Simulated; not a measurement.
**Charge state +1 of Sb_S in ZnS (F-43m)**

Aim: the structure, spin and electronic states of Sb_S in ZnS (F-43m) with charge +1. The model is a cell of 54 host atoms with 1 S taken out and 1 Sb put in.

Calculated with an electronic-structure code; plane-wave PAW DFT, r2SCAN; relaxation and single points of a defect supercell at fixed charge in a uniform background.

**1. Starting point**

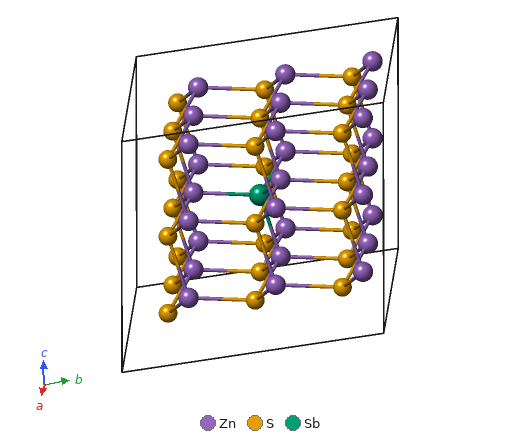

Start, viewed slightly off an axis; zinc purple, sulfur orange, antimony teal.

The cell holds 54 atoms: 27 Zn, 26 S and 1 Sb. Cell: a = 11.435 Å, b = 11.435 Å, c = 11.435 Å, α = 60.0°, β = 60.0°, γ = 60.0°. It derives from ZnS (space group F-43m). Nearest the centre at fractional (0.250, 0.583, 0.583): Sb10 at 0.00 Å, Zn35 at 2.33 Å, Zn17 at 2.33 Å, Zn29 at 2.33 Å, Zn33 at 2.33 Å, S16 at 3.81 Å, S12 at 3.81 Å, S52 at 3.81 Å. The cell carries charge +1.

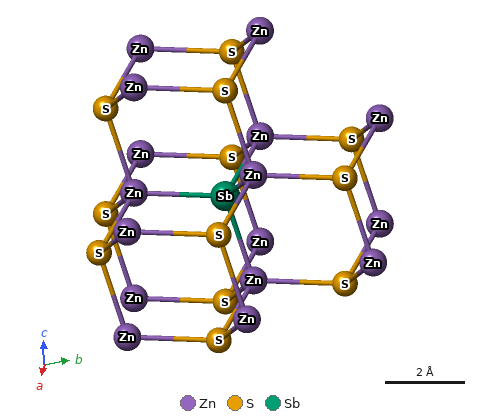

The atoms within 5 Å of the centre.

Structure file:

```xyz
54
Lattice="0.0000 8.0855 8.0855 8.0855 0.0000 8.0855 8.0855 8.0855 0.0000" Properties=species:S:1:pos:R:3 pbc="T T T"
Zn    0.0000    0.0000    0.0000
S     4.0427    4.0427    4.0427
Zn    2.6952    2.6952    0.0000
S     6.7379    6.7379    4.0427
Zn    5.3903    5.3903    0.0000
S     9.4331    9.4331    4.0427
Zn    2.6952    0.0000    2.6952
S     6.7379    4.0427    6.7379
Zn    5.3903    2.6952    2.6952
Sb    9.4331    6.7379    6.7379
Zn    8.0855    5.3903    2.6952
S    12.1282    9.4331    6.7379
Zn    5.3903    0.0000    5.3903
S     9.4331    4.0427    9.4331
Zn    8.0855    2.6952    5.3903
S    12.1282    6.7379    9.4331
Zn   10.7806    5.3903    5.3903
S    14.8234    9.4331    9.4331
Zn    0.0000    2.6952    2.6952
S     4.0427    6.7379    6.7379
Zn    2.6952    5.3903    2.6952
S     6.7379    9.4331    6.7379
Zn    5.3903    8.0855    2.6952
S     9.4331   12.1282    6.7379
Zn    2.6952    2.6952    5.3903
S     6.7379    6.7379    9.4331
Zn    5.3903    5.3903    5.3903
S     9.4331    9.4331    9.4331
Zn    8.0855    8.0855    5.3903
S    12.1282   12.1282    9.4331
Zn    5.3903    2.6952    8.0855
S     9.4331    6.7379   12.1282
Zn    8.0855    5.3903    8.0855
S    12.1282    9.4331   12.1282
Zn   10.7806    8.0855    8.0855
S    14.8234   12.1282   12.1282
Zn    0.0000    5.3903    5.3903
S     4.0427    9.4331    9.4331
Zn    2.6952    8.0855    5.3903
S     6.7379   12.1282    9.4331
Zn    5.3903   10.7806    5.3903
S     9.4331   14.8234    9.4331
Zn    2.6952    5.3903    8.0855
S     6.7379    9.4331   12.1282
Zn    5.3903    8.0855    8.0855
S     9.4331   12.1282   12.1282
Zn    8.0855   10.7806    8.0855
S    12.1282   14.8234   12.1282
Zn    5.3903    5.3903   10.7806
S     9.4331    9.4331   14.8234
Zn    8.0855    8.0855   10.7806
S    12.1282   12.1282   14.8234
Zn   10.7806   10.7806   10.7806
S    14.8234   14.8234   14.8234
```

Screening for the image-charge correction: ε∞ = 6.09, ε0 = 9.21, computed on the host (DFPT, PBEsol, on the r2SCAN cell), and a cell off the functional's own equilibrium shifts the ionic part.

The cell's shortest repeat is 11.4 Å.

**2. Relaxation, r2SCAN**

Each atom starts 0.05 Å or so off its site in a random direction: a symmetric start keeps its symmetry, and would miss off-centre moves and Jahn–Teller distortions. Forces are taken at one point at (¼, ¼, ¼). The cell holds 1 electron fewer than the neutral one, with a uniform background that keeps it neutral on the whole.

A first try with fixed occupations did not converge (60 cycles in all, 91 s). This run has a Fermi–Dirac width of 0.01 eV.

The input, qp1.relax_smeared/input.yaml:

```yaml
crystal:
  lattice:
    - [0.0, 2.69516123, 2.69516123]
    - [2.69516123, 0.0, 2.69516123]
    - [2.69516123, 2.69516123, 0.0]
  atoms:
    - { symbol: Zn, position: [0.0, 0.0, 0.0] }
    - { symbol: S, position: [0.75, 0.75, 0.75] }
  supercell: [3, 3, 3]
  defects: [{ substitution: { at: 9, symbol: Sb } }]
total_charge: 1
basis:
  ecutwfc: 500
  xc_grid: 2
hamiltonian:
  xc: r2scan
  pseudopotentials: { kind: paw, paw: { folder: soft_1 } }
kpoints:
  mp_grid: { grid: [1, 1, 1], shift: [0.25, 0.25, 0.25] }
scf:
  occupations: { method: fermi_dirac, width: 0.01 }
  max_iter: 60
output:
  forces: true
  charged_corrections: { epsilon: 6.09, static_epsilon: 9.21 }
relax:
  f_tol: 0.02
  max_steps: 80
  random_displacement: { amplitude: 0.05, seed: 7909 }
checkpoint:
  write: "../qp1.relax_smeared.run"
  compress: false
  write_wavefunctions: true
  write_every: 100000
```

Run with:

```
> dft run input.yaml --threads 4 --pin off --max-ram 15073MiB --backend cpu --events-out ev --progress --plain --runs-dir out
```

Numbers of over 12 decimals in the logs are rounded to 6 here.

What it wrote:

```text
[... repeated set-up lines and file paths are left out, and long positions are rounded to six places ...]
Engine: dft, aarch64-unknown-linux-gnu
Pseudopotentials: kind: paw
Pseudopotential: Zn, paw, valence charge 12, recommended cutoff 500 eV (meta_gga), soft_1/Zn.paw
Pseudopotential: S, paw, valence charge 6, recommended cutoff 500 eV (meta_gga), soft_1/S.paw
Pseudopotential: Sb, paw, valence charge 15, recommended cutoff 500 eV (meta_gga), soft_1/Sb.paw
Functional definition: r2SCAN
  parameter k0 = 0.174
  parameter k1 = 0.065
  parameter a1 = 4.9479
  exchange = r2scan_x(k0 = k0, k1 = k1, a1 = a1)
  correlation = r2scan_c
Crystal: 54 atoms, lattice volume = 1057.178 Å³
Basis set: ecut = 500 eV, 26813 PW (Γ), exchange–correlation on 180×180×180 points (8 copies of the dense FFT grid, shifted against one another)
Bands: 301, of which v1, the nominal top of the filled ones, is band 247 counted from 1 (246 counted from 0)
Symmetry: 1 space group operations
k-points: 1
Non-local potential: Zn, projectors of the file, l = 0: 2, l = 1: 2, l = 2: 3, l = 3: 1
Non-local potential: S, projectors of the file, l = 0: 2, l = 1: 2, l = 2: 1
Non-local potential: Sb, projectors of the file, l = 0: 2, l = 1: 2, l = 2: 2, l = 3: 1
PAW form: soft (Blöchl's): semilocal exchange-correlation on the pseudo side does not see the compensation charge
PAW frozen core: Zn, regenerated for the run's functional (the file was generated under x = pbe(κ = 0.804, μ = 0.219515), c = pbe(β = 0.066725))
PAW frozen core: S, regenerated for the run's functional (the file was generated under x = pbe(κ = 0.804, μ = 0.219515), c = pbe(β = 0.066725))
PAW frozen core: Sb, regenerated for the run's functional (the file was generated under x = pbe(κ = 0.804, μ = 0.219515), c = pbe(β = 0.066725))
PAW one-centre angular grid: Zn, 590 points (default); XC on 160 Gauss nodes
PAW one-centre angular grid: S, 302 points (default); XC on 160 Gauss nodes
PAW one-centre angular grid: Sb, 590 points (default); XC on 160 Gauss nodes
Initial density: superposition of atomic densities (chi_scale 0.1, normalization cell, long waves kept (reshape's long-wave potential 0.15 eV rms))
Initial wavefunctions: pseudopotential atomic-orbital guess
Functional: x = r2scan, c = r2scan; τ floored in thin density (d = 2e-4 eV/Å³)
SCF iter   1: F=—  HF=-119898.262768 eV  |F-HF|=—  |Δ(HF+E_count)|=         —  Δρ=5.94e-2  dr2=2.38e1  dr2_τ=3.86e-1  ethr=3.10e-3  ⟨swp⟩=7.0  Hψ=1439  notcnv=0  defer=21
preconditioner: auto → Kerker (q_TF=auto, 2.403 Å⁻¹)  [metal: Δε(μ)=0.022 eV  Ē_g=11.843 eV  σ=0.010 eV  W_gap=0.49  n_scr=258 (ndim 8)  ℏωp=25.1 eV  f_vac=0.000  D(μ)=75.86/eV (n_scr^D=868)]
SCF iter   2: F=—  HF=-119895.258659 eV  |F-HF|=—  |Δ(HF+E_count)|=    3.00e0  Δρ=2.08e-2  dr2=6.43e0  dr2_τ=5.10e-2  ethr=3.10e-3  ⟨swp⟩=3.0  Hψ=574  notcnv=0  defer=45
SCF iter   3: F=—  HF=-119895.081641 eV  |F-HF|=—  |Δ(HF+E_count)|=   1.77e-1  Δρ=1.45e-2  dr2=2.93e0  dr2_τ=1.46e-2  ethr=1.30e-3  ⟨swp⟩=2.0  Hψ=571  notcnv=0  defer=45
SCF iter   4: F=—  HF=-119894.812283 eV  |F-HF|=—  |Δ(HF+E_count)|=   2.69e-1  Δρ=6.23e-3  dr2=5.17e-1  dr2_τ=2.80e-3  ethr=5.94e-4  ⟨swp⟩=4.0  Hψ=492  notcnv=0  defer=45
SCF iter   5: F=—  HF=-119894.825067 eV  |F-HF|=—  |Δ(HF+E_count)|=   1.28e-2  Δρ=3.64e-3  dr2=2.50e-1  dr2_τ=5.68e-3  ethr=1.05e-4  ⟨swp⟩=3.0  Hψ=574  notcnv=0  defer=45
SCF iter   6: F=—  HF=-119894.804590 eV  |F-HF|=—  |Δ(HF+E_count)|=   2.05e-2  Δρ=1.71e-3  dr2=3.77e-2  dr2_τ=5.10e-4  ethr=5.06e-5  ⟨swp⟩=5.0  Hψ=490  notcnv=0  defer=45
SCF iter   7: F=—  HF=-119894.810416 eV  |F-HF|=—  |Δ(HF+E_count)|=   5.83e-3  Δρ=1.25e-3  dr2=2.51e-2  dr2_τ=3.48e-4  ethr=7.63e-6  ⟨swp⟩=6.0  Hψ=496  notcnv=0  defer=45
SCF iter   8: F=—  HF=-119894.809897 eV  |F-HF|=—  |Δ(HF+E_count)|=   5.19e-4  Δρ=1.20e-3  dr2=2.77e-2  dr2_τ=4.77e-4  ethr=5.07e-6  ⟨swp⟩=5.0  Hψ=490  notcnv=0  defer=45
SCF iter   9: F=—  HF=-119894.808480 eV  |F-HF|=—  |Δ(HF+E_count)|=   1.42e-3  Δρ=4.78e-4  dr2=2.26e-3  dr2_τ=1.47e-5  ethr=5.07e-6  ⟨swp⟩=2.0  Hψ=351  notcnv=0  defer=45
SCF iter  10: F=—  HF=-119894.809056 eV  |F-HF|=—  |Δ(HF+E_count)|=   5.76e-4  Δρ=1.57e-4  dr2=2.15e-4  dr2_τ=1.86e-6  ethr=4.57e-7  ⟨swp⟩=2.0  Hψ=369  notcnv=0  defer=45
SCF iter  11: F=—  HF=-119894.809102 eV  |F-HF|=—  |Δ(HF+E_count)|=   4.58e-5  Δρ=6.08e-5  dr2=3.56e-5  dr2_τ=3.92e-7  ethr=4.35e-8  ⟨swp⟩=2.0  Hψ=472  notcnv=0  defer=45
SCF iter  12: F=-119894.809101 eV  HF=-119894.809109 eV  |F-HF|=8.46e-6  |Δ(HF+E_count)|=   7.45e-6  Δρ=3.23e-5  dr2=7.98e-6  dr2_τ=1.24e-7  ethr=2.02e-9  ⟨swp⟩=5.0  Hψ=1259  notcnv=0
SCF 1 converged in 12 iterations: F = -119894.809101 eV  dr2 = 7.98e-6
  greatest PAW one-centre occupation: 0.994 electrons in one spin orbital (limit 2), on the Sb atom at site 9 (counted from 0), in its partial waves of l = 2
relax step   1: F+E_penalty+E_count = -119894.80910095 eV  Δ(F+E_penalty+E_count) = +0.000e0 eV  max|allowed force component| = 2.034e0 eV/Å  Δτ_max = 0.0000 Å  (12 SCF iters, dr2 threshold 1.00e-5 eV, accepted)
[... the SCF cycles and remarks between the steps are left out from here to the last step ...]
relax step   2: F+E_penalty+E_count = -119896.24117901 eV  Δ(F+E_penalty+E_count) = -1.432e0 eV  max|allowed force component| = 6.821e-1 eV/Å  Δτ_max = 0.1879 Å  (25 SCF iters, dr2 threshold 1.00e-4 eV, accepted)
relax step   3: F+E_penalty+E_count = -119896.43396321 eV  Δ(F+E_penalty+E_count) = -1.928e-1 eV  max|allowed force component| = 7.933e-1 eV/Å  Δτ_max = 0.1513 Å  (27 SCF iters, dr2 threshold 2.91e-5 eV, accepted)
relax step   4: F+E_penalty+E_count = -119896.51606354 eV  Δ(F+E_penalty+E_count) = -8.210e-2 eV  max|allowed force component| = 9.318e-2 eV/Å  Δτ_max = 0.1549 Å  (19 SCF iters, dr2 threshold 7.08e-5 eV, accepted)
relax step   5: F+E_penalty+E_count = -119896.52173984 eV  Δ(F+E_penalty+E_count) = -5.676e-3 eV  max|allowed force component| = 2.684e-2 eV/Å  Δτ_max = 0.0173 Å  (26 SCF iters, dr2 threshold 5.43e-7 eV, accepted)
relax step   6: F+E_penalty+E_count = -119896.52209895 eV  Δ(F+E_penalty+E_count) = -3.591e-4 eV  max|allowed force component| = 7.150e-2 eV/Å  Δτ_max = 0.0299 Å  (35 SCF iters, accepted)
relax step   7: F+E_penalty+E_count = -119896.52323899 eV  Δ(F+E_penalty+E_count) = -1.140e-3 eV  max|allowed force component| = 3.409e-2 eV/Å  Δτ_max = 0.0144 Å  (16 SCF iters, dr2 threshold 4.24e-7 eV, accepted)
relax step   8: F+E_penalty+E_count = -119896.52489253 eV  Δ(F+E_penalty+E_count) = -1.654e-3 eV  max|allowed force component| = 4.304e-2 eV/Å  Δτ_max = 0.0184 Å  (32 SCF iters, accepted)
[...]
relax step  14: F+E_penalty+E_count = -119896.53488733 eV  Δ(F+E_penalty+E_count) = +3.489e-3 eV  max|allowed force component| = 1.369e-1 eV/Å  Δτ_max = 0.0427 Å  (18 SCF iters, rejected (line search))
relax step  15: F+E_penalty+E_count = -119896.54327869 eV  Δ(F+E_penalty+E_count) = -4.903e-3 eV  max|allowed force component| = 5.996e-2 eV/Å  Δτ_max = 0.0209 Å  (12 SCF iters, accepted)
relax step  16: F+E_penalty+E_count = -119896.52923050 eV  Δ(F+E_penalty+E_count) = +1.405e-2 eV  max|allowed force component| = 2.314e-1 eV/Å  Δτ_max = 0.0817 Å  (8 SCF iters, dr2 threshold 1.68e-6 eV, rejected (line search))
relax step  17: F+E_penalty+E_count = -119896.54739239 eV  Δ(F+E_penalty+E_count) = -4.114e-3 eV  max|allowed force component| = 5.460e-2 eV/Å  Δτ_max = 0.0350 Å  (9 SCF iters, accepted)
relax step  18: F+E_penalty+E_count = -119896.54649932 eV  Δ(F+E_penalty+E_count) = +8.931e-4 eV  max|allowed force component| = 1.063e-1 eV/Å  Δτ_max = 0.0500 Å  (7 SCF iters, dr2 threshold 1.39e-6 eV, rejected (line search))
SCF iter   1: F=—  HF=-119896.530658 eV  |F-HF|=—  |Δ(HF+E_count)|=         —  Δρ=9.82e-4  dr2=1.27e-2  dr2_τ=1.65e-2  ethr=2.50e-5  ⟨swp⟩=7.0  Hψ=951  notcnv=0  defer=49
SCF iter   2: F=—  HF=-119896.547165 eV  |F-HF|=—  |Δ(HF+E_count)|=   1.65e-2  Δρ=4.30e-4  dr2=1.29e-3  dr2_τ=3.79e-5  ethr=2.56e-6  ⟨swp⟩=3.0  Hψ=819  notcnv=0  defer=49
SCF iter   3: F=—  HF=-119896.547468 eV  |F-HF|=—  |Δ(HF+E_count)|=   3.03e-4  Δρ=1.81e-4  dr2=2.67e-4  dr2_τ=4.28e-6  ethr=2.62e-7  ⟨swp⟩=2.0  Hψ=500  notcnv=0  defer=49
SCF iter   4: F=—  HF=-119896.547614 eV  |F-HF|=—  |Δ(HF+E_count)|=   1.46e-4  Δρ=1.17e-4  dr2=1.58e-4  dr2_τ=2.77e-6  ethr=5.40e-8  ⟨swp⟩=2.0  Hψ=500  notcnv=0  defer=49
SCF iter   5: F=—  HF=-119896.547595 eV  |F-HF|=—  |Δ(HF+E_count)|=   1.89e-5  Δρ=2.92e-5  dr2=1.00e-5  dr2_τ=1.55e-7  ethr=3.20e-8  ⟨swp⟩=2.0  Hψ=468  notcnv=0  defer=49
SCF iter   6: F=—  HF=-119896.548249 eV  |F-HF|=—  |Δ(HF+E_count)|=   6.55e-4  Δρ=1.14e-5  dr2=1.23e-6  dr2_τ=2.42e-8  ethr=2.03e-9  ⟨swp⟩=2.0  Hψ=500  notcnv=0  defer=49
SCF iter   7: F=—  HF=-119896.548250 eV  |F-HF|=—  |Δ(HF+E_count)|=   6.81e-7  Δρ=9.73e-6  dr2=5.75e-7  dr2_τ=9.61e-9  ethr=2.49e-10  ⟨swp⟩=2.0  Hψ=500  notcnv=0  defer=49
SCF iter   8: F=-119896.548250 eV  HF=-119896.548250 eV  |F-HF|=3.41e-8  |Δ(HF+E_count)|=   1.84e-7  Δρ=2.68e-6  dr2=6.66e-8  dr2_τ=1.38e-9  ethr=2.02e-11  ⟨swp⟩=4.0  Hψ=1269  notcnv=0
SCF 19 converged in 8 iterations: F = -119896.548250 eV  dr2 = 6.66e-8
relax step  19: F+E_penalty+E_count = -119896.54824996 eV  Δ(F+E_penalty+E_count) = -8.576e-4 eV  max|allowed force component| = 6.908e-3 eV/Å  Δτ_max = 0.0185 Å  (8 SCF iters, accepted)
NSCF: frozen V_eff on 1 k-points
the band table was solved once a step of the walk had ended and its energy, with any forces and stress, was formed, with the checks that follow a solve (1209 applications of the Hamiltonian). They found nothing against the state; [...]
iter 1 solved again at ethr=1.34e-11 eV; its pass at ethr=3.10e-3 eV (dr2=6.64e-8 eV) is discarded
SCF iter   1: F=—  HF=-119896.548250 eV  |F-HF|=—  |Δ(HF+E_count)|=         —  Δρ=2.69e-6  dr2=6.68e-8  dr2_τ=1.39e-9  ethr=1.34e-11  ⟨swp⟩=1.0  Hψ=839  notcnv=0
SCF iter   2: F=-119896.548250 eV  HF=-119896.548250 eV  |F-HF|=5.82e-11  |Δ(HF+E_count)|=   2.12e-9  Δρ=1.18e-6  dr2=1.67e-8  dr2_τ=3.56e-10  ethr=1.34e-11  ⟨swp⟩=4.0  Hψ=1015  notcnv=0
SCF 20 converged in 2 iterations: F = -119896.548250 eV  dr2 = 1.67e-8
NSCF: frozen V_eff on 1 k-points
the band table was solved once a step of the walk had ended and its energy, with any forces and stress, was formed, with the checks that follow a solve (922 applications of the Hamiltonian). They found nothing against the state; [...]
SCF converged after 2 iterations
Free energy (F): -119896.548250 eV
Harris-Foulkes:  -119896.548250 eV  (|F-HF|=5.82e-11)
Internal energy: -119896.548098 eV  (E = F + TS)
E sigma→0 (E₀):  -119896.548174 eV
Entropy (-TS):   -0.000152 eV (-0.003 meV/atom)
Fermi energy:    6.407623 eV
--- Per-component energies (eV) ---
  E_band       = -171.303035
  E_kinetic    = 6861.965366
  E_local      = -62692.732572  (includes V_loc(G=0)·N_el)
  E_nonlocal   = 23587.292175
  E_hartree    = 24042.920398
  E_xc         = -4158.106370
  E_vxc        = -3791.638703  (∫ρ·V_xc dr)
  E_paw        = -72346.589189  (= ΣΔE_a)
  E_vpaw       = -12407.009862  (= ΣTr[D̂ρ^β])
  E_aug_tail   = 0.001944  (compensation charges beyond the density's cutoff)
  E_vtau       = 184.981794  (kinetic-family band-sum trace: ∫τ·v_τ [+ j·A + Jᵃ·Aᵃ] dr)
  E_ewald      = -35184.021317
  E_core_change = -7.278533  (= ΣΔE_core)
  E_smearing   = -0.000152  (= −TS)
  E_closure    = -0.000000  (closes the sum)
  E_deformation_potential = 12.125474  (in the stress; not in F)
  Σ components = -119896.548250   (vs F -119896.548250, Δ=0.00e0)
--- Forces (eV/Å), atoms counted from 1 ---
  atom   1  Zn    -0.00091400     0.00222163    -0.00055005
  atom   2  S     -0.00041985    -0.00026991    -0.00096339
  [... 7 atoms left out ...]
  atom  10  Sb    -0.00004777     0.00359203     0.00690183
  [... 1 atom left out ...]
  atom  12  S      0.00040306    -0.00050495     0.00093212
  [... 3 atoms left out ...]
  atom  16  S      0.00221125     0.00052132     0.00207112
  atom  17  Zn     0.00105790    -0.00567812     0.00228851
  [... 10 atoms left out ...]
  atom  28  S      0.00035025    -0.00055807     0.00145944
  atom  29  Zn     0.00313692     0.00648720    -0.00138133
  [... 3 atoms left out ...]
  atom  33  Zn     0.00462953    -0.00446521    -0.00153137
  [... 1 atom left out ...]
  atom  35  Zn    -0.00330100    -0.00159459    -0.00420894
  [... 12 atoms left out ...]
  atom  48  S     -0.00065086     0.00033691     0.00048595
  [... 3 atoms left out ...]
  atom  52  S      0.00041344    -0.00111103    -0.00280137
  [... 2 atoms left out ...]
  max |Σ_I F_I| component: 6.70e-4 eV/Å
--- Charged-cell corrections in eV (Makov–Payne, q = +1.000 e, ε = 9.210) ---
  F (periodic)     = -119896.548250  (uncorrected; the corrections below are reported, never added to it)
  E_corr1          = +0.221642  (monopole, q²α_M/2εL)
  F Makov-Payne    = -119896.326608  (F + E_corr1; no measured alignment; for a localised charge, not one spread in a band: unchecked)
  no potential alignment in this run, which stands beside a crystal: run the host's input off dft write-host-input, and read the two finished runs by dft place-levels (neither reads a slab, a wire or a sheet, whose cell leaves a vacuum)
--- Band table (eV) ---
  k-point 0: bands = ["-22.7111", "-22.5916", "-22.5856", "-22.2727", [... 293 left out ...] "12.9518", "13.0307", "13.0866", "13.1205"]
--- Relaxed structure (19 steps of the walk, 14 accepted, 0 SCFs on fresh bases) ---
  F+E_penalty+E_count = -119896.54824996 eV   max|allowed force component| = 6.908e-3 eV/Å
  atoms:
    - { symbol: Zn, position: [-0.001513, 0.000410, -0.000352] }
    - { symbol: S, position: [0.250301, 0.248086, 0.248171] }
    [... 7 atoms left out ...]
    - { symbol: Sb, position: [0.245034, 0.598564, 0.576510] }
    [... 1 atom left out ...]
    - { symbol: S, position: [0.249435, 0.585237, 0.919927] }
    [... 3 atoms left out ...]
    - { symbol: S, position: [0.249413, 0.922756, 0.582517] }
    - { symbol: Zn, position: [-0.023358, 0.661155, 0.681632] }
    [... 10 atoms left out ...]
    - { symbol: S, position: [0.587848, 0.585354, 0.581929] }
    - { symbol: Zn, position: [0.346816, 0.288766, 0.676927] }
    [... 3 atoms left out ...]
    - { symbol: Zn, position: [0.352043, 0.657761, 0.307442] }
    [... 1 atom left out ...]
    - { symbol: Zn, position: [0.340889, 0.673847, 0.673036] }
    [... 12 atoms left out ...]
    - { symbol: S, position: [0.910614, 0.582045, 0.925519] }
    [... 3 atoms left out ...]
    - { symbol: S, position: [0.917533, 0.914643, 0.584096] }
    [... 2 atoms left out ...]
```

The job ended after 14 min (4 threads of Arm Neoverse V2, shared host; peak memory 2.9 GiB; 53 min of CPU time).

(Continued in part 2 of 2.)

[Logs are printed without paths, hosts, clocks, repeated set-up lines and the standing remarks that a program may print on its own settings, such as how far it seeks lower states.]

[Hosts, paths, dates, database ids (printed as entryN), source tags and the programs' standing remarks are cut or masked in the printed files.]

[A defect's name tells the site on which it was built; relaxed atoms can leave that site.]

[For some hosts the program warned that the k-mesh of the response run may be too coarse for force constants and the static dielectric constant; such warnings are not shown here.]
